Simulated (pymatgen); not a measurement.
# X-ray powder lines of KNiF₃

KNiF₃ is cubic, space group Pm3̄m (No. 221). This is a computed pattern, not a measured one: kinematic X-ray intensities for Cu Kα radiation (1.5418 Å) from 5° to 120°, with B factors of 0.6 to 0.8 Å² and neutral spherical atoms. Lines under 1 % of the strongest are left out. Each line is drawn as a peak 0.46° wide.

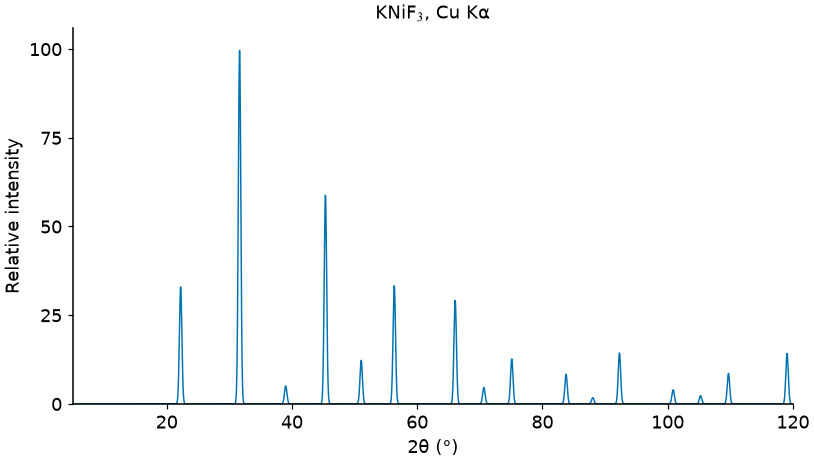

## Exercises

1. Which spacing of lattice planes gives the strongest line?
2. The line at 66.07° is (220). How long is the edge of the cubic cell?
3. Where would the line at 66.07° stand with Mo Kα radiation (0.71073 Å)?
4. How many lines reach a fifth of the strongest?

## Answers

1. d = λ / (2 sin θ) = 1.5418 / (2 × sin 15.815°) = 2.829 Å; the planes are (110).
2. a = d√8 = 1.414 × 2.828 = 4.00 Å.
3. The spacing stays at 1.414 Å, so sin θ = 0.71073 / (2 × 1.414) = 0.2513 and 2θ = 29.1°.
4. Five: at 22.2°, 31.6°, 45.3°, 56.3° and 66.1°.

Measured cost: 1.5 s on 1 thread of Arm Neoverse V1, shared host (pymatgen, X-ray powder pattern, KNiF3).
